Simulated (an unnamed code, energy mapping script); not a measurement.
# Spin model of CrTe2 monolayer from collinear orders, part 2 of 3

How strongly do the moments of CrTe2 monolayer couple under PBE+U (3.5 eV)? The plan is to run several orders and fit a Heisenberg model.

PBE with U = 3.5 eV on Cr d, ortho-atomic projectors; plane waves, U on orthogonalised atomic orbitals unless named otherwise, collinear spin, no spin–orbit coupling.

So far. Step 4 (Order 1: parallel, cell A of 6 atoms): The run ends ferromagnetic.

**5. Compensated +− start in cell A (6 atoms)**

This order reverses 4 of the 6 neighbours at 3.86 Å, 4 of the 6 neighbours at 6.69 Å and 0 of the 6 neighbours at 7.73 Å, counted for an average magnetic atom.

The input, input.yaml:

```yaml
crystal:
  lattice:
    - [3.863259826, 0.0, 0.0]
    - [-3.863259826, 6.691362302, 0.0]
    - [0.0, 0.0, 18.073434]
  atoms:
    - { symbol: Cr, position: [0.0, 0.0, 0.5], spin: 3.0 }
    - { symbol: Cr, position: [0.0, 0.5, 0.5], spin: -3.0 }
    - { symbol: Te, position: [0.666666667, 0.166666666, 0.414974] }
    - { symbol: Te, position: [0.666666667, 0.666666667, 0.414974] }
    - { symbol: Te, position: [0.333333333, 0.333333334, 0.585026] }
    - { symbol: Te, position: [0.333333333, 0.833333333, 0.585026] }
magnetization:
  spin_polarized: true
kpoints:
  mp_grid: { grid: [12, 6, 1] }
hamiltonian:
  xc: pbe
  hubbard:
    sites:
      - { species: Cr, l: d, u_eff: 3.5 }
      - { site: 0, l: d, u_eff: 3.5, starting_ns: [{ spin: up, occupation_matrix: cr1_major }, { spin: down, occupation_matrix: cr1_minor }] }
      - { site: 1, l: d, u_eff: 3.5, starting_ns: [{ spin: up, occupation_matrix: cr1_minor }, { spin: down, occupation_matrix: cr1_major }] }
    projectors: ortho-atomic
    occupation_matrices:
      cr1_major:
        matrix:
          - [0.983, 0.0, 0.0, 0.0, 0.0]
          - [0.0, 0.783, 0.0, 0.0, -0.133]
          - [0.0, 0.0, 0.783, -0.133, 0.0]
          - [0.0, 0.0, -0.133, 0.884, 0.0]
          - [0.0, -0.133, 0.0, 0.0, 0.884]
      cr1_minor:
        matrix:
          - [0.05, 0.0, 0.0, 0.0, 0.0]
          - [0.0, 0.177, 0.0, 0.0, 0.091]
          - [0.0, 0.0, 0.177, 0.091, 0.0]
          - [0.0, 0.0, 0.091, 0.116, 0.0]
          - [0.0, 0.091, 0.0, 0.0, 0.116]
scf:
  occupations: { method: fermi_dirac, width: 0.05 }
output:
  eigenvalues: true
  write_density: true
  write_potential: true
  elf: true
  volumetric_format: npy
```

The run is started by

```
> dft run input.yaml --threads 4 --pin off --max-ram 8192MiB --backend cpu --events-out ev --progress --plain --runs-dir out
```

Numbers of over 12 decimals in the logs are rounded to 6 here.

Log:

```text
[...]
Crystal: 6 atoms, lattice volume = 467.207 Å³
Basis set: ecut = 420 eV, 9151 PW (Γ)
Bands: 59, of which v1, the nominal top of the filled ones, is band 46 counted from 1 (45 counted from 0)
Symmetry: 4 space group operations
[...]
k-points: 25 of 72
[...]
Starting moments: Σ|m| = 6 μB on 2 of 6 sites
Starting magnetic order: antiferromagnet; a translation exchanges its spin sublattices: spin-degenerate at every k-point
[...]
SCF iter   1: F=—  HF=-34672.740249 eV  |F-HF|=—  |Δ(HF+E_count)|=         —  Δρ=3.01e-2 (↑3.01e-2 ↓3.01e-2)  dr2=1.63e1  dr2_m=8.83e-1  M=0.000 μB ∫|m|=6.502 μB  β_m=1.00  ethr=3.10e-3  ⟨swp⟩=7.5  Hψ=6241  notcnv=0  defer=50
[...]
SCF iter  16: F=-34671.714678 eV  HF=-34671.714678 eV  |F-HF|=2.30e-9  |Δ(HF+E_count)|=   3.04e-8  Δρ=4.58e-7 (↑4.58e-7 ↓4.58e-7)  dr2=3.37e-9  dr2_m=4.31e-10  M=0.000 μB ∫|m|=8.128 μB  ethr=1.09e-10  ⟨swp⟩=15.4  Hψ=5670  notcnv=0
SCF 1 converged in 16 iterations: F = -34671.714678 eV  dr2 = 3.37e-9
[...]
SCF converged after 16 iterations
Magnetization: 0.0000 μB (46.0000 up, 46.0000 down)
Absolute magnetization: 8.1470 μB (∫|ρ↑−ρ↓|, with the PAW one-centre terms)
[...]
Per-site moments (μB) at R_I (Å): [(3.266527, 1.117289), (-3.266527, 1.117289), (-0.057498, 1.117289), (0.057498, 1.117289), (0.057498, 1.117289), (-0.057498, 1.117289)]
Free energy (F): -34671.714678 eV
[...]
Internal energy: -34671.664457 eV  (E = F + TS)
E sigma→0 (E₀):  -34671.689567 eV
Entropy (-TS):   -0.050221 eV (-8.370 meV/atom)
Fermi energy:    -0.321778 eV
[...]
--- Specified on-site occupations, and those of the state reported ---
  electrons in the specified blocks: 9.9060 specified, 9.9001 found
[...]
--- Band table (eV; the first three rows and the last of 50) ---
  k-point 0 ↑: bands = [... 42 lower, -0.9892, -0.7165, -0.6547, 0.8551, 0.8584, 1.9077, 1.9748, 2.8692, ... 9 higher]
  k-point 1 ↑: bands = [... 42 lower, -1.0107, -0.6529, -0.4707, 0.3556, 0.6833, 1.7803, 1.9967, 2.8711, ... 9 higher]
  k-point 2 ↑: bands = [... 42 lower, -0.8408, -0.5104, -0.4479, -0.2674, 0.3182, 1.3091, 2.1343, 2.8676, ... 9 higher]
  k-point 24 ↓: bands = [... 42 lower, -1.8075, -1.6370, -1.5984, -0.8645, -0.8135, 0.8546, 1.7791, 3.1270, ... 9 higher]
Occupation matrices written to <dir>
```

Elapsed: 25 s, on 4 threads of Intel Xeon Platinum 8375C at 2.90GHz (Ice Lake), shared host; peak memory 2.2 GiB; 93 s of CPU time.

Spin moment in the sphere by atom:

```tsv
atom	spin moment in the sphere (μB)
Cr1	3.27
Cr2	-3.27
Te3	-0.06
Te4	0.06
Te5	0.06
Te6	-0.06
```

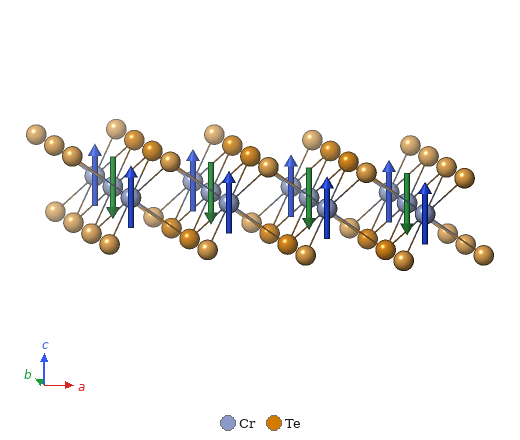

Spin moment in the sphere as arrows, the longest 3.27 μB. Up and down stand for the sign. Arrows give size and sign along the axis of quantisation, drawn up and down the page. The two directions have two colours. 3×1×1 cells are drawn. Some periodic images of atoms are drawn too.

The run ends antiferromagnetic, 119.94 meV a magnetic atom above the parallel order of its cell (energies taken at zero occupation width, not the printed F).

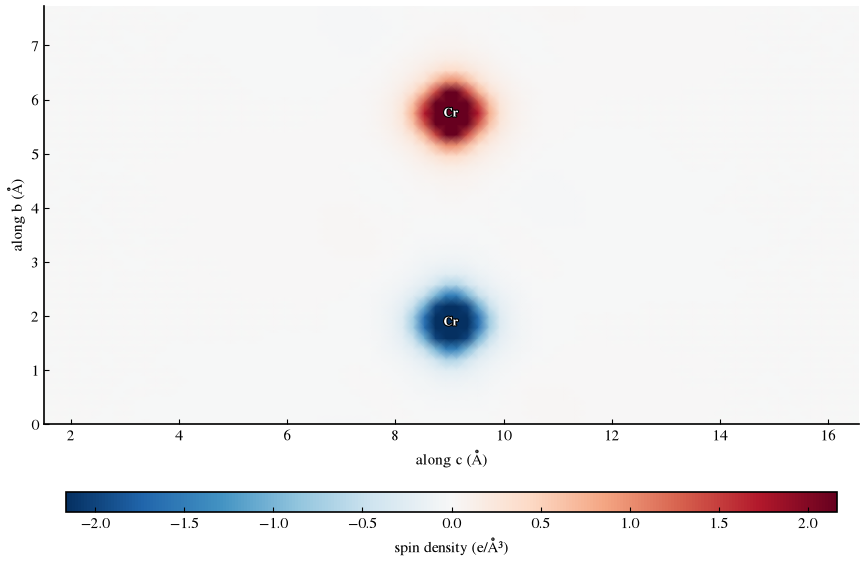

Spin density in the cb plane at fractional x = 0.000, with atoms of Cr within 0.2 Å of it. The map starts off the cell's origin, so that atoms lie inside it. The far vacuum is left out of the map.

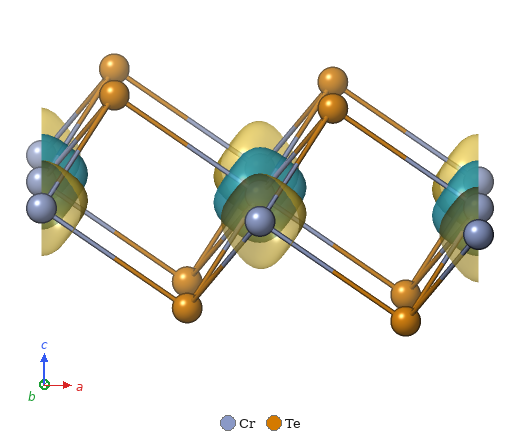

Surfaces of spin density = ±0.69 e/Å³, which hold about 50 % of the integral of its size. The two colours are the two signs. 2×1×1 cells are drawn.

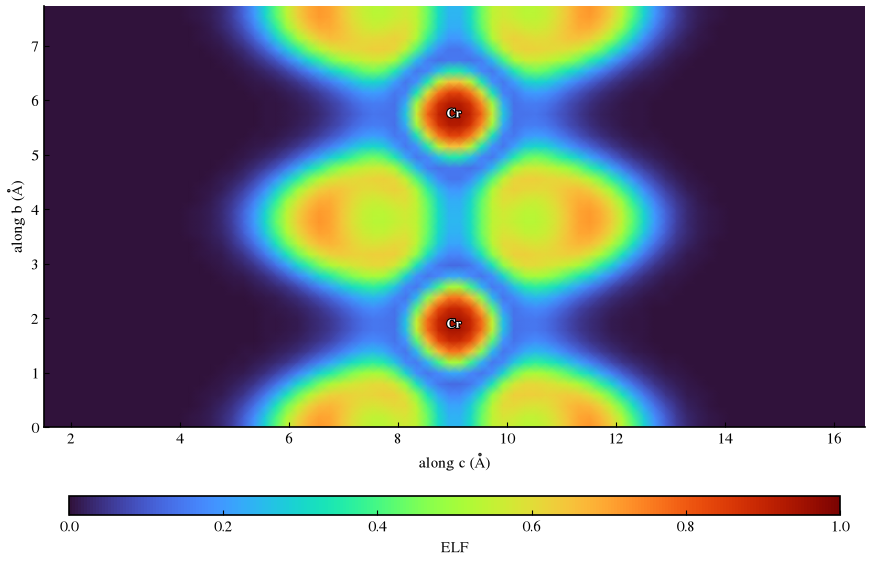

ELF in the cb plane at fractional x = 0.000, with atoms of Cr within 0.2 Å of it. It is the smooth field of the valence electrons, not physical close to the nuclei. The map starts off the cell's origin, so that atoms lie inside it. The far vacuum is left out of the map.

**6. Parallel start in cell B (9 atoms)**

A new cell needs its own zero of energy.

The input, input.yaml:

```yaml
crystal:
  lattice:
    - [0.0, 6.691362302, 0.0]
    - [-5.794889739, 10.037043453, 0.0]
    - [0.0, 0.0, 18.073434]
  atoms:
    - { symbol: Cr, position: [0.0, 0.0, 0.5], spin: 3.0 }
    - { symbol: Cr, position: [0.0, 0.333333333, 0.5], spin: 3.0 }
    - { symbol: Cr, position: [0.0, 0.666666667, 0.5], spin: 3.0 }
    - { symbol: Te, position: [0.666666667, 0.666666666, 0.414974] }
    - { symbol: Te, position: [0.666666667, 0.0, 0.414974] }
    - { symbol: Te, position: [0.666666667, 0.333333333, 0.414974] }
    - { symbol: Te, position: [0.333333333, 0.0, 0.585026] }
    - { symbol: Te, position: [0.333333333, 0.333333334, 0.585026] }
    - { symbol: Te, position: [0.333333333, 0.666666667, 0.585026] }
magnetization:
  spin_polarized: true
kpoints:
  mp_grid: { grid: [11, 11, 1] }
hamiltonian:
  xc: pbe
  hubbard:
    sites:
      - { species: Cr, l: d, u_eff: 3.5 }
      - { site: 0, l: d, u_eff: 3.5, starting_ns: [{ spin: up, occupation_matrix: cr1_major }, { spin: down, occupation_matrix: cr1_minor }] }
      - { site: 1, l: d, u_eff: 3.5, starting_ns: [{ spin: up, occupation_matrix: cr1_major }, { spin: down, occupation_matrix: cr1_minor }] }
      - { site: 2, l: d, u_eff: 3.5, starting_ns: [{ spin: up, occupation_matrix: cr1_major }, { spin: down, occupation_matrix: cr1_minor }] }
    projectors: ortho-atomic
    occupation_matrices:
      cr1_major:
        matrix:
          - [0.983, 0.0, 0.0, 0.0, 0.0]
          - [0.0, 0.783, 0.0, 0.0, -0.133]
          - [0.0, 0.0, 0.783, -0.133, 0.0]
          - [0.0, 0.0, -0.133, 0.884, 0.0]
          - [0.0, -0.133, 0.0, 0.0, 0.884]
      cr1_minor:
        matrix:
          - [0.05, 0.0, 0.0, 0.0, 0.0]
          - [0.0, 0.177, 0.0, 0.0, 0.091]
          - [0.0, 0.0, 0.177, 0.091, 0.0]
          - [0.0, 0.0, 0.091, 0.116, 0.0]
          - [0.0, 0.091, 0.0, 0.0, 0.116]
scf:
  occupations: { method: fermi_dirac, width: 0.05 }
output:
  eigenvalues: true
```

Log:

```text
[...]
Crystal: 9 atoms, lattice volume = 700.810 Å³
Basis set: ecut = 420 eV, 13753 PW (Γ)
Bands: 89, of which v1, the nominal top of the filled ones, is band 69 counted from 1 (68 counted from 0)
Symmetry: 36 space group operations
[...]
k-points: 16 of 121
[...]
Starting moments: Σ|m| = 9 μB on 3 of 9 sites
[...]
k-point 1 ↑: bands = [... 65 lower, -2.2426, -2.1914, -1.7235, -1.4139, -1.3315, -1.2476, -1.1664, -0.3809, ... 16 higher]
  k-point 2 ↑: bands = [... 65 lower, -2.1344, -2.0027, -1.7820, -1.4938, -1.2643, -1.1929, -0.9179, -0.2509, ... 16 higher]
  k-point 15 ↓: bands = [... 65 lower, -0.6236, 2.7349, 2.8356, 2.8356, 3.7022, 3.7022, 3.7780, 3.8085, ... 16 higher]
Occupation matrices written to <dir>
[key lines of the parts left out:]
SCF converged after 14 iterations
Magnetization: 7.6893 μB (72.8446 up, 65.1554 down)
Free energy (F): -52007.917624 eV
Fermi energy:    -0.310031 eV
```

It took 48 s on 4 threads; peak memory 2.9 GiB; 2.9 min of CPU time.

The run ends ferromagnetic. For each magnetic atom its energy differs from the parallel run of the first cell by 0.44 meV, an error that one common reference would have brought in.

**7. Order 4: uncompensated ++−, cell B of 9 atoms**

This order reverses 4 of the 6 neighbours at 3.86 Å, 0 of the 6 neighbours at 6.69 Å and 4 of the 6 neighbours at 7.73 Å, counted for an average magnetic atom.

Edit input.yaml of step 6 so:

```diff
@@ -8,3 +8,3 @@
     - { symbol: Cr, position: [0.0, 0.333333333, 0.5], spin: 3.0 }
-    - { symbol: Cr, position: [0.0, 0.666666667, 0.5], spin: 3.0 }
+    - { symbol: Cr, position: [0.0, 0.666666667, 0.5], spin: -3.0 }
     - { symbol: Te, position: [0.666666667, 0.666666666, 0.414974] }
@@ -26,3 +26,3 @@
       - { site: 1, l: d, u_eff: 3.5, starting_ns: [{ spin: up, occupation_matrix: cr1_major }, { spin: down, occupation_matrix: cr1_minor }] }
-      - { site: 2, l: d, u_eff: 3.5, starting_ns: [{ spin: up, occupation_matrix: cr1_major }, { spin: down, occupation_matrix: cr1_minor }] }
+      - { site: 2, l: d, u_eff: 3.5, starting_ns: [{ spin: up, occupation_matrix: cr1_minor }, { spin: down, occupation_matrix: cr1_major }] }
     projectors: ortho-atomic
```

Log:

```text
[...]
Crystal: 9 atoms, lattice volume = 700.810 Å³
Basis set: ecut = 420 eV, 13753 PW (Γ)
Bands: 89, of which v1, the nominal top of the filled ones, is band 69 counted from 1 (68 counted from 0)
Symmetry: 12 space group operations
[...]
k-points: 16 of 121
[...]
Starting moments: Σ|m| = 9 μB on 3 of 9 sites
[...]
k-point 1 ↑: bands = [... 65 lower, -1.4030, -1.3234, -1.0893, -1.0612, -0.5073, 0.7079, 0.8488, 1.2120, ... 16 higher]
  k-point 2 ↑: bands = [... 65 lower, -1.4390, -1.2459, -1.0521, -1.0414, -0.3553, 0.2295, 0.6295, 1.1460, ... 16 higher]
  k-point 15 ↓: bands = [... 65 lower, -0.6627, -0.6141, -0.4633, -0.4356, 1.5338, 1.5791, 2.9891, 3.2767, ... 16 higher]
Occupation matrices written to <dir>
[key lines of the parts left out:]
SCF converged after 18 iterations
Magnetization: 2.3800 μB (70.1900 up, 67.8100 down)
Free energy (F): -52007.675059 eV
Fermi energy:    -0.323743 eV
```

Run time: 66 s. Hardware: 4 threads; peak memory 3 GiB.

The run ends ferrimagnetic, 83.73 meV a magnetic atom above the parallel order of its cell (energies taken at zero occupation width, not the printed F).

**8. Parallel start in cell C (9 atoms)**

A new cell needs its own zero of energy.

This run holds the same structure in another cell (a 6.691 → 3.863 Å, γ 30.0 → 120.0°).

The input, input.yaml:

```yaml
crystal:
  lattice:
    - [3.863259826, 0.0, 0.0]
    - [-5.794889739, 10.037043453, 0.0]
    - [0.0, 0.0, 18.073434]
  atoms:
    - { symbol: Cr, position: [0.0, 0.0, 0.5], spin: 3.0 }
    - { symbol: Cr, position: [0.0, 0.333333333, 0.5], spin: 3.0 }
    - { symbol: Cr, position: [0.0, 0.666666667, 0.5], spin: 3.0 }
    - { symbol: Te, position: [0.666666667, 0.111111111, 0.414974] }
    - { symbol: Te, position: [0.666666667, 0.444444444, 0.414974] }
    - { symbol: Te, position: [0.666666667, 0.777777778, 0.414974] }
    - { symbol: Te, position: [0.333333333, 0.222222222, 0.585026] }
    - { symbol: Te, position: [0.333333333, 0.555555556, 0.585026] }
    - { symbol: Te, position: [0.333333333, 0.888888889, 0.585026] }
magnetization:
  spin_polarized: true
kpoints:
  mp_grid: { grid: [12, 4, 1] }
hamiltonian:
  xc: pbe
  hubbard:
    sites:
      - { species: Cr, l: d, u_eff: 3.5 }
      - { site: 0, l: d, u_eff: 3.5, starting_ns: [{ spin: up, occupation_matrix: cr1_major }, { spin: down, occupation_matrix: cr1_minor }] }
      - { site: 1, l: d, u_eff: 3.5, starting_ns: [{ spin: up, occupation_matrix: cr1_major }, { spin: down, occupation_matrix: cr1_minor }] }
      - { site: 2, l: d, u_eff: 3.5, starting_ns: [{ spin: up, occupation_matrix: cr1_major }, { spin: down, occupation_matrix: cr1_minor }] }
    projectors: ortho-atomic
    occupation_matrices:
      cr1_major:
        matrix:
          - [0.983, 0.0, 0.0, 0.0, 0.0]
          - [0.0, 0.783, 0.0, 0.0, -0.133]
          - [0.0, 0.0, 0.783, -0.133, 0.0]
          - [0.0, 0.0, -0.133, 0.884, 0.0]
          - [0.0, -0.133, 0.0, 0.0, 0.884]
      cr1_minor:
        matrix:
          - [0.05, 0.0, 0.0, 0.0, 0.0]
          - [0.0, 0.177, 0.0, 0.0, 0.091]
          - [0.0, 0.0, 0.177, 0.091, 0.0]
          - [0.0, 0.0, 0.091, 0.116, 0.0]
          - [0.0, 0.091, 0.0, 0.0, 0.116]
scf:
  occupations: { method: fermi_dirac, width: 0.05 }
output:
  eigenvalues: true
```

Log:

```text
[...]
Crystal: 9 atoms, lattice volume = 700.810 Å³
Basis set: ecut = 420 eV, 13723 PW (Γ)
Bands: 89, of which v1, the nominal top of the filled ones, is band 69 counted from 1 (68 counted from 0)
Symmetry: 12 space group operations
[...]
k-points: 17 of 48
[...]
Starting moments: Σ|m| = 9 μB on 3 of 9 sites
[...]
k-point 1 ↑: bands = [... 65 lower, -1.7595, -1.7587, -1.1178, -0.8639, -0.8148, -0.3149, -0.3042, 0.1278, ... 16 higher]
  k-point 2 ↑: bands = [... 65 lower, -1.9116, -1.7688, -1.3367, -1.0126, -0.2207, -0.2207, -0.0702, -0.0702, ... 16 higher]
  k-point 16 ↓: bands = [... 65 lower, -0.9313, 2.8711, 2.8711, 3.2804, 3.5735, 3.5735, 3.5956, 3.7542, ... 16 higher]
Occupation matrices written to <dir>
[key lines of the parts left out:]
SCF converged after 14 iterations
Magnetization: 7.6911 μB (72.8455 up, 65.1545 down)
Free energy (F): -52007.919014 eV
Fermi energy:    -0.299492 eV
```

Run time: 53 s. Hardware: 4 threads; peak memory 2.9 GiB; 3.2 min of CPU time.

The run ends ferromagnetic. For each magnetic atom its energy differs from the parallel run of the first cell by 0.00 meV, an error that one common reference would have brought in.

**9. Run 6 (uncompensated ++−; cell C, 9 atoms)**

This order reverses 2.67 of the 6 neighbours at 3.86 Å, 4 of the 6 neighbours at 6.69 Å and 2.67 of the 6 neighbours at 7.73 Å, counted for an average magnetic atom.

Edit input.yaml of step 8 so:

```diff
@@ -8,3 +8,3 @@
     - { symbol: Cr, position: [0.0, 0.333333333, 0.5], spin: 3.0 }
-    - { symbol: Cr, position: [0.0, 0.666666667, 0.5], spin: 3.0 }
+    - { symbol: Cr, position: [0.0, 0.666666667, 0.5], spin: -3.0 }
     - { symbol: Te, position: [0.666666667, 0.111111111, 0.414974] }
@@ -26,3 +26,3 @@
       - { site: 1, l: d, u_eff: 3.5, starting_ns: [{ spin: up, occupation_matrix: cr1_major }, { spin: down, occupation_matrix: cr1_minor }] }
-      - { site: 2, l: d, u_eff: 3.5, starting_ns: [{ spin: up, occupation_matrix: cr1_major }, { spin: down, occupation_matrix: cr1_minor }] }
+      - { site: 2, l: d, u_eff: 3.5, starting_ns: [{ spin: up, occupation_matrix: cr1_minor }, { spin: down, occupation_matrix: cr1_major }] }
     projectors: ortho-atomic
```

Log:

```text
[...]
Crystal: 9 atoms, lattice volume = 700.810 Å³
Basis set: ecut = 420 eV, 13723 PW (Γ)
Bands: 89, of which v1, the nominal top of the filled ones, is band 69 counted from 1 (68 counted from 0)
Symmetry: 4 space group operations
[...]
k-points: 17 of 48
[...]
Starting moments: Σ|m| = 9 μB on 3 of 9 sites
[...]
k-point 1 ↑: bands = [... 65 lower, -0.9814, -0.7042, -0.4218, -0.3485, -0.0352, 0.4467, 0.7634, 1.3299, ... 16 higher]
  k-point 2 ↑: bands = [... 65 lower, -0.8101, -0.6009, -0.3669, -0.2083, -0.1636, 0.3102, 0.4803, 1.2871, ... 16 higher]
  k-point 16 ↓: bands = [... 65 lower, -1.3719, -0.9795, -0.9503, -0.8208, 1.3240, 1.6260, 3.0957, 3.2719, ... 16 higher]
Occupation matrices written to <dir>
[key lines of the parts left out:]
SCF converged after 19 iterations
Magnetization: 2.4511 μB (70.2255 up, 67.7745 down)
Free energy (F): -52007.718994 eV
Fermi energy:    -0.326990 eV
```

It took 64 s on 4 threads; peak memory 2.9 GiB.

The run ends ferrimagnetic, 69.69 meV a magnetic atom above the parallel order of its cell (energies taken at zero occupation width, not the printed F).

(Part 2 of 3 ends here.)

[Logs and program files are shortened in this print: banners, set-up blocks, solver, clock and traceback lines can be left out without a mark of their own.]

[Logs are printed without paths, hosts, clocks, repeated set-up lines and the standing remarks that a program may print on its own settings, such as how far it seeks lower states.]

[Hosts, paths, dates, database ids (printed as entryN), source tags and the programs' standing remarks are cut or masked in the printed files.]

[Where a cell is said to come from a database of computed structures, the database is the Materials Project.]
